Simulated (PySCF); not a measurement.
# Run report: AlAsH$_{6}$, excited-state calculation

System: AlAsH$_{6}$, SMILES [AlH3-][AsH3+].
Method: TDA (TPSSh)/pc-1, RKS (PySCF 2.14.0).

The geometry comes from this level: PBE0-D4/def2-TZVP.

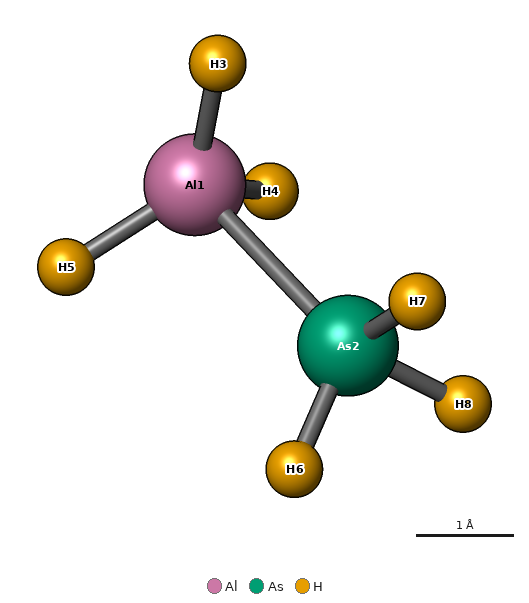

Fig. 1: The input geometry (ball-and-stick view, seen at a tilt; atoms are numbered from 1 in the order of the input). Sticks mark near contacts. Bond lengths as drawn: Al–As 2.65 Å, Al–H 1.60 Å and As–H 1.51 Å.

### Key numbers

| quantity | value |
| --- | --- |
| outcome | converged |
| total energy | −2481.766216 hartree |
| basis functions | 75 |
| HOMO | −7.36 eV |
| LUMO | −0.70 eV |
| dipole moment | 4.00 D |
| lowest excitation | 6.19 eV |
| hardware | 1 thread of Arm Neoverse V2, 24 GiB of memory available, shared host |
| wall time | 2.6 min |
| peak memory | 0.66 GiB |

### Input file (job.py)
```python
from pyscf import gto, dft, tdscf

mol = gto.Mole()
mol.atom = [
    ('Al', (-0.535100, 0.191500, -1.434300)),
    ('As', (0.405200, -0.150600, 1.019600)),
    ('H', (0.205600, -1.062300, -2.086700)),
    ('H', (-2.078900, 0.058700, -1.052900)),
    ('H', (0.078100, 1.647600, -1.657900)),
    ('H', (1.209600, 0.941600, 1.677800)),
    ('H', (1.353100, -1.285300, 1.315000)),
    ('H', (-0.545400, -0.398200, 2.163500)),
]
mol.basis = 'pc-1'
mol.charge = 0
mol.max_memory = 1860
mol.verbose = 4
mol.build()

calc0 = dft.RKS(mol, xc='tpssh')
calc0.grids.level = 4
calc0.conv_tol = 1e-10
calc0.kernel()
if not calc0.converged:
    calc0 = calc0.newton().run(calc0.mo_coeff, calc0.mo_occ)

e_final = calc0.e_tot
print('E(%s) = %.9f' % ('TPSSH', e_final))

td = calc0.TDA()
td.nstates = 3
td.kernel()
td.analyze()
roots = td.e * 27.211386
osc = td.oscillator_strength()
print('state   eV      nm      f')
for i, (w, f) in enumerate(zip(roots, osc), 1):
    print('%3d %9.4f %8.1f %9.5f' % (i, w, 1239.842 / w, f))
```

Command:
```bash
OMP_NUM_THREADS=1 python job.py
```

### Output
```
PySCF version 2.14.0

[INPUT] num. atoms = 8
[INPUT] num. electrons = 52
[INPUT] charge = 0
[INPUT] spin (= nelec alpha-beta = 2S) = 0
[INPUT] symmetry False subgroup None
[INPUT] Mole.unit = angstrom
[INPUT] Symbol           X                Y                Z      unit          X                Y                Z       unit  Magmom
[INPUT]  1 Al    -0.535100000000   0.191500000000  -1.434300000000 AA   -1.011192449255   0.361882552854  -2.710434180464 Bohr   0.0
[INPUT]  2 As     0.405200000000  -0.150600000000   1.019600000000 AA    0.765717025674  -0.284592754359   1.926764756607 Bohr   0.0
[INPUT]  3 H      0.205600000000  -1.062300000000  -2.086700000000 AA    0.388527691211  -2.007456062125  -3.943291504130 Bohr   0.0
[INPUT]  4 H     -2.078900000000   0.058700000000  -1.052900000000 AA   -3.928551640358   0.110926923512  -1.989692636555 Bohr   0.0
[INPUT]  5 H      0.078100000000   1.647600000000  -1.657900000000 AA    0.147587610329   3.113512762833  -3.132976941916 Bohr   0.0
[INPUT]  6 H      1.209600000000   0.941600000000   1.677800000000 AA    2.285812720274   1.779366118890   3.170582491795 Bohr   0.0
[INPUT]  7 H      1.353100000000  -1.285300000000   1.315000000000 AA    2.556988419149  -2.428864987903   2.484989853803 Bohr   0.0
[INPUT]  8 H     -0.545400000000  -0.398200000000   2.163500000000 AA   -1.030656628338  -0.752488942802   4.088422470497 Bohr   0.0

nuclear repulsion = 157.609352309928
number of shells = 18
number of NR pGTOs = 159
number of NR cGTOs = 75
basis = pc-1
ecp = {}

******** <class 'pyscf.dft.rks.RKS'> ********
method = RKS
initial guess = minao
damping factor = 0
level_shift factor = 0
DIIS = <class 'pyscf.scf.diis.CDIIS'>
diis_start_cycle = 1
diis_space = 8
diis_damp = 0
SCF conv_tol = 1e-10
SCF conv_tol_grad = None
SCF max_cycles = 50
direct_scf = True
direct_scf_tol = 1e-13
XC library pyscf.dft.libxc version 7.0.0
    S. Lehtola, C. Steigemann, M. J.T. Oliveira, and M. A.L. Marques.,  SoftwareX 7, 1–5 (2018)
XC functionals = tpssh
radial grids:
    Treutler-Ahlrichs [JCP 102, 346 (1995); DOI:10.1063/1.469408] (M4) radial grids

becke partition: Becke, JCP 88, 2547 (1988); DOI:10.1063/1.454033
pruning grids: <function nwchem_prune>
grids dens level: 4
symmetrized grids: False
atomic radii adjust function: <function treutler_atomic_radii_adjust>
small_rho_cutoff = 0
Set gradient conv threshold to 1e-05
Initial guess from minao.
tot grids = 153128
init E= -2480.73877769423
  HOMO = -0.321843539434439  LUMO = -0.055159698137377  gap/eV = 7.25684
cycle= 1 E= -2481.75198840445  delta_E= -1.01  |g|= 0.184  |ddm|= 2.06
  HOMO = -0.241089515770486  LUMO = -0.0350721493456792  gap/eV = 5.60602
cycle= 2 E= -2481.7629162747  delta_E= -0.0109  |g|= 0.0853  |ddm|= 0.42
  HOMO = -0.270666921670598  LUMO = -0.0228402986341997  gap/eV = 6.74371
cycle= 3 E= -2481.76608501308  delta_E= -0.00317  |g|= 0.0198  |ddm|= 0.156
  HOMO = -0.271110125513765  LUMO = -0.0257812891806145  gap/eV = 6.67574
cycle= 4 E= -2481.7662104992  delta_E= -0.000125  |g|= 0.00377  |ddm|= 0.0266
  HOMO = -0.270317598574652  LUMO = -0.0257402804397487  gap/eV = 6.65529
cycle= 5 E= -2481.76621536779  delta_E= -4.87e-06  |g|= 0.00106  |ddm|= 0.00566
  HOMO = -0.270410661014476  LUMO = -0.0257645886712474  gap/eV = 6.65716
cycle= 6 E= -2481.76621581374  delta_E= -4.46e-07  |g|= 0.000204  |ddm|= 0.00135
  HOMO = -0.270383342532546  LUMO = -0.0257190728365902  gap/eV = 6.65765
cycle= 7 E= -2481.76621583252  delta_E= -1.88e-08  |g|= 1.17e-05  |ddm|= 0.000341
  HOMO = -0.270385916699685  LUMO = -0.0257193766974399  gap/eV = 6.65772
cycle= 8 E= -2481.76621583257  delta_E= -4.82e-11  |g|= 2.22e-06  |ddm|= 2.21e-05
  HOMO = -0.270384891791787  LUMO = -0.0257199318362327  gap/eV = 6.65767
```

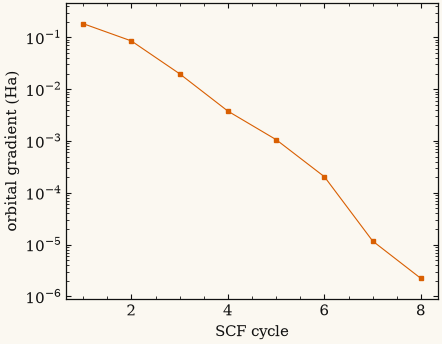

Fig. 2: Convergence of the self-consistent field: orbital gradient against the SCF cycle. The residual falls at every step.

```
Extra cycle  E= -2481.76621583258  delta_E= -1.18e-11  |g|= 1.4e-06  |ddm|= 6.49e-06
converged SCF energy = -2481.76621583258
E(TPSSH) = -2481.766215833

******** <class 'pyscf.tdscf.rks.TDA'> for <class 'pyscf.dft.rks.RKS'> ********
nstates = 3 singlet
deg_eia_thresh = 1.000e-03
wfnsym = None
conv_tol = 1e-05
eigh lindep = 1e-12
eigh level_shift = 0
eigh max_cycle = 100

Excitation energies (eV)
[6.18548947 6.25768909 6.25834959]

** Singlet excitation energies and oscillator strengths **
      25 -> 27        0.12528
      25 -> 28        0.48217
      26 -> 27       -0.48540
      26 -> 28        0.12503
      25 -> 28        0.10031
      26 -> 29       -0.68575
      25 -> 29        0.68933

** Transition electric dipole moments (AU) **
state          X           Y           Z        Dip. S.      Osc.
  1         0.0023      0.0001      0.0022      0.0000      0.0000
  2        -0.0868     -0.0697      0.0237      0.0130      0.0020
  3         0.0606     -0.0865     -0.0331      0.0123      0.0019

** Transition velocity dipole moments (imaginary part, AU) **
state          X           Y           Z        Dip. S.      Osc.
  1         0.0003      0.0001      0.0000      0.0000      0.0000
  2        -0.0156     -0.0127      0.0042      0.0004      0.0012
  3         0.0112     -0.0156     -0.0061      0.0004      0.0012

** Transition magnetic dipole moments (imaginary part, AU) **
state          X           Y           Z
  1         0.1769     -0.0691      0.4513
  2        -0.5551      0.7737      0.3253
  3        -0.7617     -0.6318      0.2030
state   eV      nm      f
  1    6.1855    200.4   0.00000
  2    6.2577    198.1   0.00199
  3    6.2583    198.1   0.00188
```

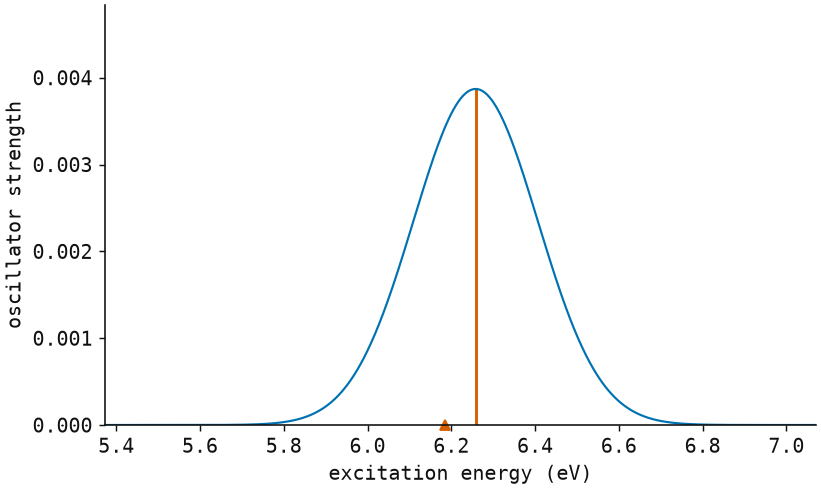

Fig. 3: Computed excitations as sticks (degenerate states added up, dark ones marked on the axis), with a Gaussian envelope of 0.35 eV full width at half maximum, scaled to the tallest. Of the 3 states the lowest lies at 6.19 eV (f = 0.000); the strongest line is at 6.26 eV, or 198 nm (f = 0.004, summed over 2 states that lie within 0.004 eV).

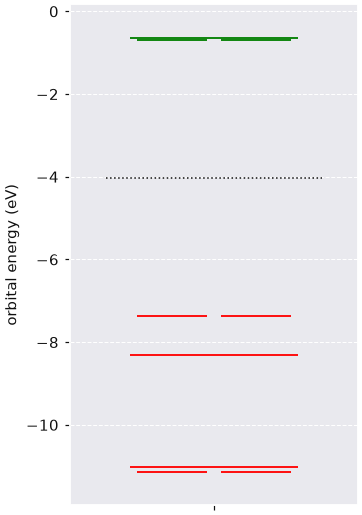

Fig. 4: Orbital energies near the frontier; the dotted line parts filled from empty levels, and levels within 0.02 eV of each other stand side by side. Highest filled −7.36 eV, lowest empty −0.70 eV, 6.66 eV apart.
